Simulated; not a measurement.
**The antisite P_B in BP (F-43m) at charge 0**

Aim: the structure, spin and electronic states of P_B in BP (F-43m) with charge 0. The model is a cell of 64 host atoms with 1 B taken out and 1 P put in.

Calculated with the unnamed code; plane-wave PAW DFT, HSE06; relaxation and single points of a defect supercell.

In doubt: the hybrid run may have settled on a false gap or state, so the values of those runs are not to be relied on; a hybrid run on one k-point, which bears on gaps, levels and energies.

## 1. Starting point

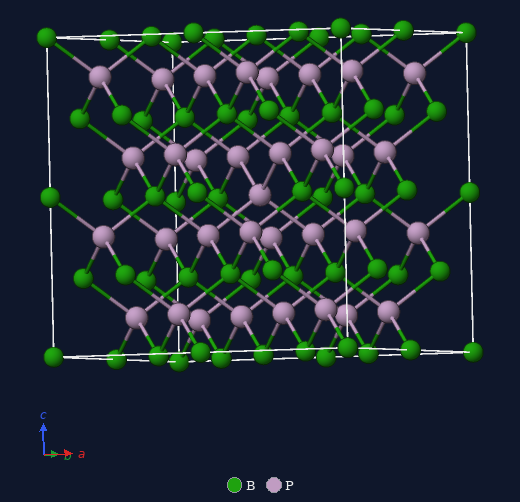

Start, viewed slightly off an axis; boron green, phosphorus pink. Bonds to atoms that aren't drawn are left out. Some periodic images of atoms are drawn too.

The cell holds 64 atoms: 31 B and 33 P. Cell: a = 8.981 Å, b = 8.981 Å, c = 8.981 Å, α = 90.0°, β = 90.0°, γ = 90.0°. It derives from BP (space group F-43m). Nearest the centre at fractional (0.500, 0.500, 0.500): P57 at 0.00 Å, P53 at 1.94 Å, P31 at 1.94 Å, P8 at 1.94 Å, P46 at 1.94 Å, B28 at 3.18 Å, B34 at 3.18 Å, B27 at 3.18 Å.

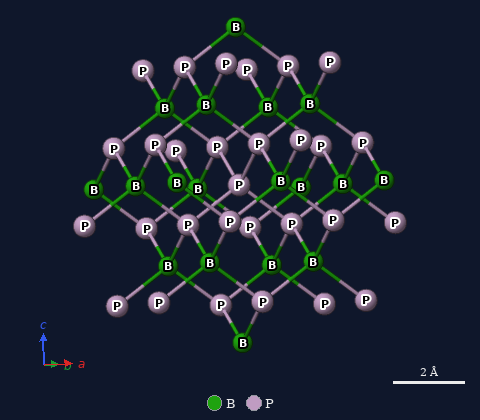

The atoms within 5 Å of the centre.

Screening for the image-charge correction: ε∞ = 9.30, ε0 = 9.45, computed on the host (DFPT, PBEsol, on the LDA cell), and a cell off the functional's own equilibrium shifts the ionic part.

The cell's shortest repeat is 9.0 Å.

## 2. Relaxation, HSE06

Each atom starts 0.05 Å or so off its site in a random direction: a symmetric start keeps its symmetry, and would miss off-centre moves and Jahn–Teller distortions. Forces are taken at the zone centre alone.

The input, q0.relax_smeared/input.yaml:

```yaml
crystal:
  lattice:
    - [8.98063008, 0.0, 0.0]
    - [0.0, 0.0, -8.98063008]
    - [0.0, 8.98063008, 0.0]
  atoms:
    - { symbol: B, position: [0.0, 0.0, 0.0] }
    - { symbol: B, position: [0.0, 0.25, 0.25] }
    - { symbol: B, position: [0.25, 0.0, 0.25] }
    - { symbol: B, position: [0.25, 0.25, 0.0] }
    - { symbol: P, position: [0.125, 0.125, 0.375] }
    - { symbol: P, position: [0.125, 0.375, 0.125] }
    - { symbol: P, position: [0.375, 0.125, 0.125] }
    - { symbol: P, position: [0.375, 0.375, 0.375] }
    - { symbol: B, position: [0.0, 0.0, 0.5] }
    - { symbol: B, position: [0.0, 0.25, 0.75] }
    - { symbol: B, position: [0.25, 0.0, 0.75] }
    - { symbol: B, position: [0.25, 0.25, 0.5] }
    - { symbol: P, position: [0.125, 0.125, 0.875] }
    - { symbol: P, position: [0.125, 0.375, 0.625] }
    - { symbol: P, position: [0.375, 0.125, 0.625] }
    - { symbol: P, position: [0.375, 0.375, 0.875] }
    - { symbol: B, position: [0.0, 0.5, 0.0] }
    - { symbol: B, position: [0.0, 0.75, 0.25] }
    - { symbol: B, position: [0.25, 0.5, 0.25] }
    - { symbol: B, position: [0.25, 0.75, 0.0] }
    - { symbol: P, position: [0.125, 0.625, 0.375] }
    - { symbol: P, position: [0.125, 0.875, 0.125] }
    - { symbol: P, position: [0.375, 0.625, 0.125] }
    - { symbol: P, position: [0.375, 0.875, 0.375] }
    - { symbol: B, position: [0.0, 0.5, 0.5] }
    - { symbol: B, position: [0.0, 0.75, 0.75] }
    - { symbol: B, position: [0.25, 0.5, 0.75] }
    - { symbol: B, position: [0.25, 0.75, 0.5] }
    - { symbol: P, position: [0.125, 0.625, 0.875] }
    - { symbol: P, position: [0.125, 0.875, 0.625] }
    - { symbol: P, position: [0.375, 0.625, 0.625] }
    - { symbol: P, position: [0.375, 0.875, 0.875] }
    - { symbol: B, position: [0.5, 0.0, 0.0] }
    - { symbol: B, position: [0.5, 0.25, 0.25] }
    - { symbol: B, position: [0.75, 0.0, 0.25] }
    - { symbol: B, position: [0.75, 0.25, 0.0] }
    - { symbol: P, position: [0.625, 0.125, 0.375] }
    - { symbol: P, position: [0.625, 0.375, 0.125] }
    - { symbol: P, position: [0.875, 0.125, 0.125] }
    - { symbol: P, position: [0.875, 0.375, 0.375] }
    - { symbol: B, position: [0.5, 0.0, 0.5] }
    - { symbol: B, position: [0.5, 0.25, 0.75] }
    - { symbol: B, position: [0.75, 0.0, 0.75] }
    - { symbol: B, position: [0.75, 0.25, 0.5] }
    - { symbol: P, position: [0.625, 0.125, 0.875] }
    - { symbol: P, position: [0.625, 0.375, 0.625] }
    - { symbol: P, position: [0.875, 0.125, 0.625] }
    - { symbol: P, position: [0.875, 0.375, 0.875] }
    - { symbol: B, position: [0.5, 0.5, 0.0] }
    - { symbol: B, position: [0.5, 0.75, 0.25] }
    - { symbol: B, position: [0.75, 0.5, 0.25] }
    - { symbol: B, position: [0.75, 0.75, 0.0] }
    - { symbol: P, position: [0.625, 0.625, 0.375] }
    - { symbol: P, position: [0.625, 0.875, 0.125] }
    - { symbol: P, position: [0.875, 0.625, 0.125] }
    - { symbol: P, position: [0.875, 0.875, 0.375] }
    - { symbol: P, position: [0.5, 0.5, 0.5] }
    - { symbol: B, position: [0.5, 0.75, 0.75] }
    - { symbol: B, position: [0.75, 0.5, 0.75] }
    - { symbol: B, position: [0.75, 0.75, 0.5] }
    - { symbol: P, position: [0.625, 0.625, 0.875] }
    - { symbol: P, position: [0.625, 0.875, 0.625] }
    - { symbol: P, position: [0.875, 0.625, 0.625] }
    - { symbol: P, position: [0.875, 0.875, 0.875] }
  host:
    repeats: [2, 2, 2]
    atoms:
      - { symbol: B, position: [0.0, 0.0, 0.0] }
      - { symbol: B, position: [0.0, 0.5, 0.5] }
      # ... 6 more atoms of the perfect host
basis:
  ecutwfc: 420
  xc_grid: 2
hamiltonian:
  xc: hse06
kpoints:
  mp_grid: { grid: [1, 1, 1] }
scf:
  occupations: { method: fermi_dirac, width: 0.01 }
  max_iter: 60
output:
  forces: true
  charged_corrections:
    epsilon: 9.3
    static_epsilon: 9.45
    defect_position: [0.5, 0.5, 0.5]
relax:
  f_tol: 0.01
  max_steps: 80
  random_displacement: { amplitude: 0.05, seed: 1360 }
checkpoint:
  write: "../q0.relax_smeared.run"
  compress: false
  write_wavefunctions: true
  write_every: 100000
```

The run is started by

```sh
dft run input.yaml --threads 4 --pin off --max-ram 11304MiB --backend cpu --events-out ev --progress --plain --runs-dir out
```

Numbers of over 12 decimals in the logs are rounded to 6 here.

The program printed:

```text
[... repeated set-up lines and file paths are left out, and long positions are rounded to six places ...]
exact exchange: scf.exx.singularity resolves to wigner_seitz, which cuts the screened interaction at the faces of the exchange supercell's Wigner-Seitz cell, so that each pair interacts once, at the shortest of its separations (the periodic images that this [...]
Engine: dft, aarch64-unknown-linux-gnu
Pseudopotentials: kind: paw
Pseudopotential: B, paw, valence charge 3, recommended cutoff 420 eV (normal), B.paw
Pseudopotential: P, paw, valence charge 5, recommended cutoff 420 eV (normal), P.paw
Functional definition: HSE06
  parameter a = 0.25
  parameter omega = 0.11/bohr
  exchange = pbe_x - a*pbe_x_sr(omega) + a*exact_x_sr(omega)
  correlation = pbe_c
Crystal: 64 atoms, lattice volume = 724.303 Å³
Basis set: ecut = 420 eV, 14147 PW (Γ), exchange–correlation on 128×128×128 points (8 copies of the dense FFT grid, shifted against one another)
Bands: 193, of which v1, the nominal top of the filled ones, is band 129 counted from 1 (128 counted from 0)
Symmetry: 1 space group operations
k-points: 1
Non-local potential: B, projectors of the file, l = 0: 2, l = 1: 2, l = 2: 1
Non-local potential: P, projectors of the file, l = 0: 2, l = 1: 2, l = 2: 2
PAW form: soft (Blöchl's): semilocal exchange-correlation on the pseudo side does not see the compensation charge
PAW frozen core: B, regenerated for the run's functional, and the local potential with it (the file was generated under x = pbe(κ = 0.804, μ = 0.219515), c = pbe(β = 0.066725))
PAW frozen core: P, regenerated for the run's functional, and the local potential with it (the file was generated under x = pbe(κ = 0.804, μ = 0.219515), c = pbe(β = 0.066725))
PAW one-centre angular grid: B, 110 points (default); XC on 64 Gauss nodes
PAW one-centre angular grid: P, 110 points (default); XC on 64 Gauss nodes
Initial density: superposition of atomic densities (neutral atoms: chi_scale 0, normalization atom), corrected by the library's trained network
Initial wavefunctions: pseudopotential atomic-orbital guess
Functional: x = pbe(κ = 0.804, μ = 0.219515), c = pbe(β = 0.066725), warm-up for x = pbe(κ = 0.804, μ = 0.219515) + 0.25 (exact − pbe) at short range (hse, ω = 0.207870 Å⁻¹), c = pbe(β = 0.066725); [...]
SCF iter   1: F=—  HF=-29782.907685 eV  |F-HF|=—  |Δ(HF+E_count)|=         —  Δρ=4.27e-3  dr2=3.35e-1  ethr=1.77e-3  ⟨swp⟩=12.0  Hψ=1115  notcnv=0
preconditioner: auto → Kerker (q_TF=auto, 2.297 Å⁻¹)  [metal: Δε(μ)=0.015 eV  Ē_g=10.871 eV  σ=0.010 eV  W_gap=0.35  n_scr=146 (ndim 8)  ℏωp=22.2 eV  f_vac=0.000  D(μ)=89.50/eV (n_scr^D=1308)]
SCF iter   2: F=—  HF=-29782.876968 eV  |F-HF|=—  |Δ(HF+E_count)|=   3.07e-2  Δρ=2.34e-3  dr2=1.21e-1  ethr=1.30e-4  ⟨swp⟩=5.0  Hψ=417  notcnv=0
SCF iter   3: F=—  HF=-29782.864952 eV  |F-HF|=—  |Δ(HF+E_count)|=   1.20e-2  Δρ=1.32e-3  dr2=4.13e-2  ethr=4.71e-5  ⟨swp⟩=6.0  Hψ=468  notcnv=0
SCF iter   4: F=—  HF=-29782.861754 eV  |F-HF|=—  |Δ(HF+E_count)|=   3.20e-3  Δρ=5.11e-4  dr2=6.37e-3  ethr=1.60e-5  ⟨swp⟩=5.0  Hψ=414  notcnv=0
SCF iter   5: F=—  HF=-29782.861399 eV  |F-HF|=—  |Δ(HF+E_count)|=   3.56e-4  Δρ=2.11e-4  dr2=1.10e-3  ethr=2.47e-6  ⟨swp⟩=6.0  Hψ=460  notcnv=0
SCF iter   6: F=—  HF=-29782.861335 eV  |F-HF|=—  |Δ(HF+E_count)|=   6.34e-5  Δρ=8.49e-5  dr2=1.12e-4  ethr=4.26e-7  ⟨swp⟩=3.0  Hψ=336  notcnv=0
SCF iter   7: F=—  HF=-29782.862007 eV  |F-HF|=—  |Δ(HF+E_count)|=   6.72e-4  Δρ=2.83e-5  dr2=1.12e-5  ethr=4.34e-8  ⟨swp⟩=4.0  Hψ=363  notcnv=0
SCF iter   8: F=—  HF=-29782.862008 eV  |F-HF|=—  |Δ(HF+E_count)|=   8.86e-7  Δρ=1.24e-5  dr2=2.39e-6  ethr=4.34e-9  ⟨swp⟩=3.0  Hψ=348  notcnv=0
SCF iter   9: F=—  HF=-29782.862008 eV  |F-HF|=—  |Δ(HF+E_count)|=   2.43e-7  Δρ=7.91e-6  dr2=7.61e-7  ethr=9.28e-10  ⟨swp⟩=3.0  Hψ=331  notcnv=0
iter 10 solved again at ethr=1.35e-11 eV; its pass at ethr=2.95e-10 eV (dr2=3.49e-8 eV) is discarded
SCF iter  10: F=—  HF=-29782.862008 eV  |F-HF|=—  |Δ(HF+E_count)|=  8.62e-10  Δρ=1.61e-6  dr2=2.96e-8  ethr=1.35e-11  ⟨swp⟩=4.0  Hψ=708  notcnv=0
eigensolver tolerance schedule: the retry pair's looser diagonalisation over-reported the residual by 0.18 of it (diagonalisation noise at 0.19 of the residual, at the tolerance the schedule requests for it); [...]
SCF iter  11: F=—  HF=-29782.862008 eV  |F-HF|=—  |Δ(HF+E_count)|=   1.02e-8  Δρ=5.15e-7  dr2=3.41e-9  ethr=1.15e-11  ⟨swp⟩=3.0  Hψ=361  notcnv=0
SCF iter  12: F=-29782.862008 eV  HF=-29782.862008 eV  |F-HF|=6.91e-11  |Δ(HF+E_count)|=  7.79e-10  Δρ=1.61e-7  dr2=3.26e-10  ethr=1.32e-12  ⟨swp⟩=3.0  Hψ=354  notcnv=0
SCF 1 converged in 12 iterations: F = -29782.862008 eV  dr2 = 3.26e-10
  greatest PAW one-centre occupation: 0.795 electrons in one spin orbital (limit 2), on the P atom at site 56 (counted from 0), in its partial waves of l = 0
the semilocal start has a gap of 0.002 eV: under exact exchange another state, often on complex orbitals, can lie lower than the one that it leads to. A single point with scf.lower_state_search: full and scf.eigensolver.gamma_real: false can look for it
Initial density: handed on by an earlier stage of this run
Initial wavefunctions: those handed on with the density
Functional: x = pbe(κ = 0.804, μ = 0.219515) + 0.25 (exact − pbe) at short range (hse, ω = 0.207870 Å⁻¹), c = pbe(β = 0.066725); HSE06 as pw.x's `hse` composes it (authors' and Libxc's form: `xc: wpbeh`)
Exchange kernel: α = 0.2500, screened, ω = 0.2079 Å⁻¹, Wigner–Seitz truncation, v(0) = 848.7100 eV·Å³, q-mesh 1×1×1, nearest image of the exchange supercell L = 8.98 Å, pair-density grid 40×40×40, without the augmentation charges, whose exchange is taken in [...]
Frozen-core exchange: fock
iter 1 solved again at ethr=4.59e-5 eV; its pass at ethr=1.00e-1 eV (dr2=1.18e-1 eV) is discarded
SCF iter   1: F=—  HF=-29805.454266 eV  |F-HF|=—  |Δ(HF+E_count)|=         —  Δρ=4.63e-3  dr2=3.86e-1  ethr=4.59e-5  ⟨swp⟩=6.0  Hψ=1041  notcnv=0
SCF iter   2: F=—  HF=-29805.439271 eV  |F-HF|=—  |Δ(HF+E_count)|=   1.50e-2  Δρ=3.58e-3  dr2=6.81e-1  ethr=4.53e-5  ⟨swp⟩=4.0  Hψ=533  notcnv=0
SCF iter   3: F=—  HF=-29805.442362 eV  |F-HF|=—  |Δ(HF+E_count)|=   3.09e-3  Δρ=3.49e-3  dr2=1.10e0  ethr=4.53e-5  ⟨swp⟩=4.0  Hψ=551  notcnv=0
SCF iter   4: F=—  HF=-29805.416175 eV  |F-HF|=—  |Δ(HF+E_count)|=   2.62e-2  Δρ=1.70e-3  dr2=2.91e-1  ethr=4.53e-5  ⟨swp⟩=4.0  Hψ=465  notcnv=0
SCF iter   5: F=—  HF=-29805.408815 eV  |F-HF|=—  |Δ(HF+E_count)|=   7.36e-3  Δρ=6.03e-4  dr2=2.58e-1  ethr=1.85e-5  ⟨swp⟩=4.0  Hψ=439  notcnv=0
SCF iter   6: F=—  HF=-29805.408183 eV  |F-HF|=—  |Δ(HF+E_count)|=   6.32e-4  Δρ=2.06e-4  dr2=2.83e-1  ethr=1.46e-6  ⟨swp⟩=3.0  Hψ=347  notcnv=0
[...]
relax step   5: F+E_penalty+E_count = -29809.94763126 eV  Δ(F+E_penalty+E_count) = -2.178e-2 eV  max|allowed force component| = 2.717e-2 eV/Å  Δτ_max = 0.0398 Å  (13 SCF iters, dr2 threshold 8.70e-6 eV, accepted)
relax step   6: F+E_penalty+E_count = -29809.94763163 eV  Δ(F+E_penalty+E_count) = -3.768e-7 eV  max|allowed force component| = 2.731e-2 eV/Å  Δτ_max = 0.0000 Å  (5 SCF iters, accepted)
iter 1 solved again at ethr=3.29e-7 eV; its pass at ethr=1.00e-1 eV (dr2=8.50e-4 eV) is discarded
SCF iter   1: F=—  HF=-29809.947122 eV  |F-HF|=—  |Δ(HF+E_count)|=         —  Δρ=1.74e-4  dr2=1.72e-4  ethr=3.29e-7  ⟨swp⟩=7.0  Hψ=1025  notcnv=0
SCF iter   2: F=—  HF=-29809.947081 eV  |F-HF|=—  |Δ(HF+E_count)|=   4.09e-5  Δρ=7.74e-5  dr2=5.70e-5  ethr=6.05e-8  ⟨swp⟩=3.0  Hψ=363  notcnv=0
SCF iter   3: F=—  HF=-29809.947084 eV  |F-HF|=—  |Δ(HF+E_count)|=   3.69e-6  Δρ=4.49e-5  dr2=7.70e-5  ethr=1.60e-8  ⟨swp⟩=4.0  Hψ=374  notcnv=0
iter 4 solved again at ethr=9.04e-10 eV; its pass at ethr=1.60e-8 eV (dr2=2.33e-6 eV) is discarded
SCF iter   4: F=—  HF=-29809.947073 eV  |F-HF|=—  |Δ(HF+E_count)|=   1.12e-5  Δρ=1.75e-5  dr2=1.32e-4  ethr=9.04e-10  ⟨swp⟩=3.0  Hψ=687  notcnv=0
SCF iter   5: F=—  HF=-29809.948094 eV  |F-HF|=—  |Δ(HF+E_count)|=   1.02e-3  Δρ=9.11e-5  dr2=1.47e-4  ethr=9.04e-10  ⟨swp⟩=5.0  Hψ=641  notcnv=0
SCF iter   6: F=—  HF=-29809.948056 eV  |F-HF|=—  |Δ(HF+E_count)|=   3.76e-5  Δρ=3.30e-5  dr2=2.47e-5  ethr=9.04e-10  ⟨swp⟩=5.0  Hψ=551  notcnv=0
SCF iter   7: F=—  HF=-29809.948053 eV  |F-HF|=—  |Δ(HF+E_count)|=   3.80e-6  Δρ=1.92e-5  dr2=1.06e-5  ethr=9.04e-10  ⟨swp⟩=4.0  Hψ=478  notcnv=0
SCF iter   8: F=—  HF=-29809.948051 eV  |F-HF|=—  |Δ(HF+E_count)|=   1.38e-6  Δρ=1.03e-5  dr2=6.54e-6  ethr=9.04e-10  ⟨swp⟩=4.0  Hψ=369  notcnv=0
SCF iter   9: F=—  HF=-29809.948077 eV  |F-HF|=—  |Δ(HF+E_count)|=   2.56e-5  Δρ=2.11e-5  dr2=5.13e-6  ethr=4.32e-10  ⟨swp⟩=4.0  Hψ=543  notcnv=0
SCF iter  10: F=—  HF=-29809.948076 eV  |F-HF|=—  |Δ(HF+E_count)|=   1.22e-6  Δρ=7.51e-6  dr2=9.80e-7  ethr=4.32e-10  ⟨swp⟩=3.0  Hψ=374  notcnv=0
Mixer restart at iter 10: flushing history
SCF iter  11: F=—  HF=-29809.948077 eV  |F-HF|=—  |Δ(HF+E_count)|=   1.52e-6  Δρ=6.47e-6  dr2=4.23e-7  ethr=2.12e-10  ⟨swp⟩=4.0  Hψ=422  notcnv=0
SCF iter  12: F=—  HF=-29809.948077 eV  |F-HF|=—  |Δ(HF+E_count)|=   8.26e-8  Δρ=4.21e-6  dr2=2.23e-7  ethr=1.47e-10  ⟨swp⟩=4.0  Hψ=377  notcnv=0
SCF iter  13: F=-29809.948077 eV  HF=-29809.948077 eV  |F-HF|=4.93e-8  |Δ(HF+E_count)|=   3.78e-8  Δρ=2.83e-6  dr2=7.49e-8  ethr=8.41e-11  ⟨swp⟩=4.0  Hψ=366  notcnv=0
SCF 17 converged in 13 iterations: F = -29809.948077 eV  dr2 = 7.49e-8
  Residual-converged pass: ⟨swp⟩=3.0  Hψ=322  notcnv=0  max |occ|·‖R‖ = 6.5e-6 eV (tolerance 6.7e-6 eV)  dr2=7.57e-8  dr2_onsite=1.08e-9  max |Δocc| = 0.0e0
hybrid outer 1: dexx = +1.170e-3 eV, tail = 2.49e-7 eV
SCF iter   1: F=—  HF=-29809.948068 eV  |F-HF|=—  |Δ(HF+E_count)|=         —  Δρ=3.08e-6  dr2=1.13e-7  ethr=4.83e-10  ⟨swp⟩=11.0  Hψ=613  notcnv=0
SCF iter   2: F=—  HF=-29809.948068 eV  |F-HF|=—  |Δ(HF+E_count)|=   8.33e-9  Δρ=1.90e-6  dr2=1.73e-7  ethr=4.36e-11  ⟨swp⟩=4.0  Hψ=378  notcnv=0
SCF iter   3: F=-29809.948068 eV  HF=-29809.948068 eV  |F-HF|=3.12e-9  |Δ(HF+E_count)|=   2.83e-8  Δρ=9.28e-7  dr2=5.80e-9  ethr=4.36e-11  ⟨swp⟩=4.0  Hψ=369  notcnv=0
SCF 18 converged in 3 iterations: F = -29809.948068 eV  dr2 = 5.80e-9
  Residual-converged pass: ⟨swp⟩=3.0  Hψ=332  notcnv=0  max |occ|·‖R‖ = 2.5e-6 eV (tolerance 2.6e-6 eV)  dr2=5.94e-9  dr2_onsite=1.15e-10  max |Δocc| = 0.0e0
hybrid outer 2: dexx = +2.959e-9 eV, tail = 1.18e-8 eV, Δε = 2.18e-5 eV (about 1.12e-5 eV left of the loop's levels), ΔF = 5.76e-4 eV/Å (tail 1.98e-4)
the filled states extend beyond the cell (their overlap across the Brillouin zone is 0.177, against 0 in a metal and nearly 1 for localised states). With one k-point a hybrid's gap, moments and forces can then be wrong. [...]
relax step   7: F+E_penalty+E_count = -29809.94806845 eV  Δ(F+E_penalty+E_count) = -4.368e-4 eV  max|allowed force component| = 2.407e-3 eV/Å  Δτ_max = 0.0062 Å  (16 SCF iters, accepted)
hybrid SCF converged: 2 outer / 16 inner (+0 warm-up), last move |dexx| = 2.96e-9 eV, tail = 1.18e-8 eV
Stability not checked: this state was not tested for a lower state beside it, because the functional holds exact exchange (a hybrid, or Hartree-Fock), whose exchange loop this test does not read (fock_operator; see scf.lower_state_search)
Free energy (F): -29809.948068 eV
Harris-Foulkes:  -29809.948068 eV  (|F-HF|=3.12e-9)
Internal energy: -29809.948068 eV  (E = F + TS)
E sigma→0 (E₀):  -29809.948068 eV
Fermi energy:    10.977300 eV
--- Per-component energies (eV) ---
  E_band       = 557.952236
  E_kinetic    = 4001.672159
  E_local      = -2085.933923  (includes V_loc(G=0)·N_el)
  E_nonlocal   = 1445.792316
  E_hartree    = 542.992281
  E_xc         = -2523.273675
  E_vxc        = -2655.538950  (∫ρ·V_xc dr)
  E_exx        = -448.651834  (= α·E_x^exact, valence–valence)
  E_paw        = -21367.326867  (= ΣΔE_a)
  E_vpaw       = -336.720281  (= ΣTr[D̂ρ^β])
  E_aug_tail   = 0.000019  (compensation charges beyond the density's cutoff)
  E_ewald      = -9372.332775
  E_core_change = -2.885770  (= ΣΔE_core)
  E_smearing   = -0.000000  (= −TS)
  E_closure    = 0.000001  (closes the sum)
  Σ components = -29809.948068   (vs F -29809.948068, Δ=-3.64e-12)
--- Forces (eV/Å), atoms counted from 1 ---
  atom   1  B     -0.00000659     0.00031541     0.00018125
  atom   2  B     -0.00016616    -0.00149545    -0.00050145
  [... 5 atoms left out ...]
  atom   8  P     -0.00040726    -0.00109996    -0.00005864
  [... 3 atoms left out ...]
  atom  12  B      0.00029772     0.00140740    -0.00020509
  [... 6 atoms left out ...]
  atom  19  B     -0.00053871     0.00053898     0.00106786
  [... 7 atoms left out ...]
  atom  27  B      0.00043631    -0.00076081     0.00125856
  [... 3 atoms left out ...]
  atom  31  P      0.00077435    -0.00115389    -0.00026735
  [... 10 atoms left out ...]
  atom  42  B     -0.00214485    -0.00127310    -0.00121216
  [... 3 atoms left out ...]
  atom  46  P      0.00184560    -0.00093299    -0.00119224
  [... 6 atoms left out ...]
  atom  53  P     -0.00044829    -0.00005897     0.00040623
  [... 3 atoms left out ...]
  atom  57  P     -0.00014095     0.00059717    -0.00146705
  [... 2 atoms left out ...]
  atom  60  B      0.00093305    -0.00011297    -0.00032077
  [... 4 atoms left out ...]
  max |Σ_I F_I| component: 9.23e-6 eV/Å
--- Band table (eV) ---
  k-point 0: bands = ["-8.1641", "-6.8215", "-6.4442", "-6.4441", [... 167 left out ...] "15.2350", "15.2351", "15.6231", "15.6232"]
  guard bands above this table: 18 of the run's 193 bands. The solve was not asked for them (output.publish_guard_bands: true or output.eigenvalues: true publishes all)
--- Relaxed structure (7 steps of the walk, 7 accepted, 0 SCFs on fresh bases) ---
  F+E_penalty+E_count = -29809.94806845 eV   max|allowed force component| = 2.407e-3 eV/Å
  atoms:
    - { symbol: B, position: [-0.000105, 3.4505503567036386e-5, -0.000319] }
    - { symbol: B, position: [-0.000108, 0.250102, 0.249772] }
    [... 5 atoms left out ...]
    - { symbol: P, position: [0.358787, 0.358912, 0.358565] }
    [... 3 atoms left out ...]
    - { symbol: B, position: [0.247149, 0.247289, 0.500938] }
    [... 6 atoms left out ...]
    - { symbol: B, position: [0.247169, 0.501299, 0.246936] }
    [... 7 atoms left out ...]
    - { symbol: B, position: [0.247145, 0.498775, 0.752430] }
    [... 3 atoms left out ...]
    - { symbol: P, position: [0.358776, 0.641148, 0.640805] }
    [... 10 atoms left out ...]
    - { symbol: B, position: [0.498639, 0.247271, 0.752440] }
    [... 3 atoms left out ...]
    - { symbol: P, position: [0.641013, 0.358892, 0.640812] }
    [... 6 atoms left out ...]
    - { symbol: P, position: [0.641013, 0.641146, 0.358569] }
    [... 3 atoms left out ...]
    - { symbol: P, position: [0.499900, 0.500012, 0.499691] }
    [... 2 atoms left out ...]
    - { symbol: B, position: [0.752633, 0.752780, 0.500941] }
    [... 4 atoms left out ...]
```

It took 5.6 min on 4 threads of Arm Neoverse V1, shared host; peak memory 1.4 GiB.

[end of part 1 of 2]

[Logs are printed without paths, hosts, clocks, repeated set-up lines and the standing remarks that a program may print on its own settings, such as how far it seeks lower states.]

[Hosts, paths, dates, database ids (printed as entryN), source tags and the programs' standing remarks are cut or masked in the printed files.]

[A defect's name tells the site on which it was built; relaxed atoms can leave that site.]

[For some hosts the program warned that the k-mesh of the response run may be too coarse for force constants and the static dielectric constant; such warnings are not shown here.]
